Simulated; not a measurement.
# Sr2RuO4: which magnetic order is lowest, part 2 of 2

Does Sr2RuO4 prefer parallel or opposed moments?

Plane-wave spin-polarised DFT; first run at PBEsol with U = 1.6 eV on Ru d; each input names its own settings.

So far, largest site moment (μB): step 2 (start 1: ferro +) 0.932; step 3 (run 2 (antiferro q=(0,0,1/2) +−)) 0.533.

## (4) Start 3: antiferro q=(0,1/2,0) +−

Level of this step: PBEsol with U = 1.6 eV on Ru d; plane-wave spin-polarised DFT, collinear, default PAW files, self-consistent single point.

The density is converged from the given moments; the state reached depends on that start.

The shells start from the occupation matrices of the lowest run so far, in the hope that the orders share one orbital state.

This order needs a doubled cell of 14 atoms.

This run holds the same structure in another cell (b 6.916 → 13.831 Å, c 13.831 → 6.916 Å).

Contents of input.yaml:

```yaml
crystal:
  lattice:
    - [-1.9355, 1.9355, 6.351]
    - [3.871, -3.871, 12.702]
    - [1.9355, 1.9355, -6.351]
  atoms:
    - { symbol: Sr, position: [0.3538, 0.1769, 0.0] }
    - { symbol: Sr, position: [0.3538, 0.6769, 0.0] }
    - { symbol: Sr, position: [0.6462, 0.3231, 0.0] }
    - { symbol: Sr, position: [0.6462, 0.8231, 0.0] }
    - { symbol: Ru, position: [0.0, 0.0, 0.0], spin: 2.0 }
    - { symbol: Ru, position: [0.0, 0.5, 0.0], spin: -2.0 }
    - { symbol: O, position: [0.5, 0.0, 0.5] }
    - { symbol: O, position: [0.5, 0.5, 0.5] }
    - { symbol: O, position: [0.0, 0.25, 0.5] }
    - { symbol: O, position: [0.0, 0.75, 0.5] }
    - { symbol: O, position: [0.163, 0.0815, 0.0] }
    - { symbol: O, position: [0.163, 0.5815, 0.0] }
    - { symbol: O, position: [0.837, 0.4185, 0.0] }
    - { symbol: O, position: [0.837, 0.9185, 0.0] }
magnetization:
  spin_polarized: true
kpoints:
  mp_grid: { grid: [12, 6, 12] }
hamiltonian:
  xc: pbesol
  hubbard:
    occupation_matrices:
      a2_more:
        matrix:
          - [0.4598, 0.0, 0.0, 0.0, 0.0]
          - [0.0, 0.9822, 0.0, 0.0, 0.0]
          - [0.0, 0.0, 0.9822, 0.0, 0.0]
          - [0.0, 0.0, 0.0, 0.4079, 0.0]
          - [0.0, 0.0, 0.0, 0.0, 0.9598]
      a2_less:
        matrix:
          - [0.4247, 0.0, 0.0, 0.0, 0.0]
          - [0.0, 0.6213, 0.0, 0.0, 0.0]
          - [0.0, 0.0, 0.6213, 0.0, 0.0]
          - [0.0, 0.0, 0.0, 0.3915, 0.0]
          - [0.0, 0.0, 0.0, 0.0, 0.5653]
    sites:
      - { site: 4, l: d, u_eff: 1.6, starting_ns: [{ spin: up, occupation_matrix: a2_more }, { spin: down, occupation_matrix: a2_less }] }
      - { site: 5, l: d, u_eff: 1.6, starting_ns: [{ spin: up, occupation_matrix: a2_less }, { spin: down, occupation_matrix: a2_more }] }
    projectors: ortho-atomic
scf:
  occupations: { method: fermi_dirac, width: 0.05 }
  lower_state_search: "off"
checkpoint:
  write: ground.run
  compress: false
  write_wavefunctions: false
  write_every: 100000
```

On the command line:

```
$ dft run input.yaml --threads 4 --pin off --max-ram 8192MiB --backend cpu --events-out ev --progress --plain --runs-dir out
```

Numbers of over 12 decimals in the logs are rounded to 6 here.

Log:

```text
[...]
Crystal: 14 atoms, lattice volume = 190.335 Å³
Basis set: ecut = 420 eV, 3773 PW (Γ), FFT grids on a1+a3, a2+2a3, a3
Bands: 76, of which v1, the nominal top of the filled ones, is band 60 counted from 1 (59 counted from 0)
Symmetry: 4 space group operations
[...]
k-points: 242 of 864
[...]
Starting moments: Σ|m| = 4 μB on 2 of 14 sites
[...]
Free energy (F): -30095.796572 eV
[...]
Internal energy: -30095.752572 eV  (E = F + TS)
E sigma→0 (E₀):  -30095.774572 eV
Entropy (-TS):   -0.044001 eV (-3.143 meV/atom)
Fermi energy:    11.292215 eV
[...]
--- Specified on-site occupations, and those of the state reported ---
  electrons in the specified blocks: 12.8320 specified, 12.8416 found
[...]
Occupation matrices written to <dir>
[key lines of the parts left out:]
SCF converged after 18 iterations
Magnetization: 0.0000 μB (60.0000 up, 60.0000 down)
```

It took 1.8 min on 4 threads of Arm Neoverse V2, shared host; peak memory 4.4 GiB.

Site moment by atom:

```
atom  site moment (μB)
 Sr1             0.000
 Sr2             0.000
 Sr3             0.000
 Sr4             0.000
 Ru5             0.845
 Ru6            -0.845
  O7             0.192
  O8            -0.192
  O9             0.000
 O10             0.000
 O11             0.033
 O12            -0.033
 O13            -0.033
 O14             0.033
```

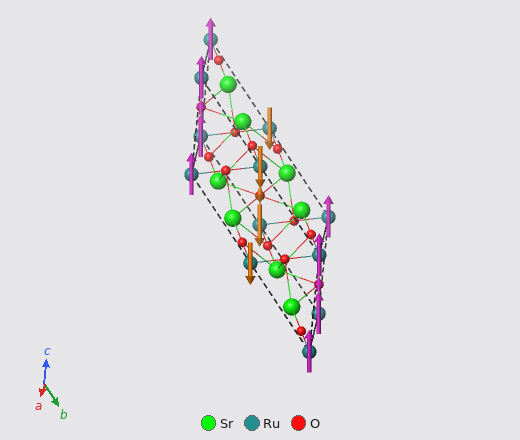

Site moment as arrows, the longest 0.845 μB. Up and down stand for the sign. Arrows give size and sign along the axis of quantisation, drawn up and down the page. Each arrow also spans its atom, so small moments look longer than they are. The two directions have two colours. Some periodic images of atoms are drawn too.

The run ends antiferromagnetic, with moments up to 0.845 μB, 1.72 meV an atom above the first run in free energy.

## (5) Energies of the orders

Lowest of the starts tried; no proof of the ground state. Ranking, by row:

```
             typed order        final state  order kept  energy over the lowest (meV an atom)  energy (meV a magnetic atom)  largest moment (μB)  net moment (μB a cell)  atoms
                 ferro +      ferromagnetic         yes                                     0                             0                0.932                   1.827      7
antiferro q=(0,1/2,0) +-  antiferromagnetic         yes                                 1.719                         12.04                0.845                       0     14
antiferro q=(0,0,1/2) +-  antiferromagnetic         yes                                  3.96                         27.72                0.533                       0     14
```

## (6) Do the couplings give these energies?

Couplings from a run on the lowest state (constrained moments), for some of the shells:

```
 pair  distance (Å)  mean J (meV)  range within the shell (meV)
Ru–Ru          3.87        0.0151                             0
Ru–Ru          5.47          1.17                             0
Ru–Ru          6.92        0.0646                             0
Ru–Ru          7.74         -14.7                             0
Ru–Ru          8.66          2.65                             0
Ru–Ru          8.82        0.0407                             0
Ru–Ru         10.38       -0.0169                             0
Ru–Ru         10.95         -3.32                             0
```

With E = −Σ J e·e over ordered pairs, summed pair by pair out to 11.61 Å, the orders cost (meV a magnetic atom):

```
             typed order  self-consistent  from the couplings
                 ferro +              0.0                 0.0
antiferro q=(0,1/2,0) +-             12.0                48.1
antiferro q=(0,0,1/2) +-             27.7                76.5
```

## (7) What came out

```yaml
lowest_state_found: ferromagnetic (typed ferro +)
largest_site_moment_in_that_state: 0.932 μB
net_moment_a_cell_in_that_state: 1.83 μB
next_state: antiferromagnetic, 12.0 meV a magnetic atom higher
```

What this shows: Of the runs that finished, the ferromagnetic state from the start «ferro +» lies lowest, with moments up to 0.932 μB, 12 meV a magnetic atom below the next, an antiferromagnetic state. A coupling run on the lowest state with moments reads a negative rotation (-75 meV a cell at q = (0.17, -0.25, -0.50) of its cell, a point of a coarse mesh), so another order, collinear or not, may lie lower; for orders in the ranking the self-consistent energies outweigh this reading. The couplings rank the orders as the self-consistent runs do, but miss their sizes by more than the largest.

To bear in mind: Only free energies at a smearing of 0.05 eV are compared; with states at the Fermi level the differences shift at zero width. Only the starts of this study were tried; further patterns, canted and longer-period orders are not in the ranking. The cell is a database entry; whether it is the phase that this substance takes at low temperature was not checked, so the results belong to this structure alone. The self-consistent state leaves out spin–orbit coupling, though moments sit on 4d or 5d atoms.

[Logs and program files are shortened in this print: banners, set-up blocks, solver, clock and traceback lines can be left out without a mark of their own.]

[Logs are printed without paths, hosts, clocks, repeated set-up lines and the standing remarks that a program may print on its own settings, such as how far it seeks lower states.]

[Hosts, paths, dates, database ids (printed as entryN), source tags and the programs' standing remarks are cut or masked in the printed files.]

[Where a cell is said to come from a database of computed structures, the database is the Materials Project.]
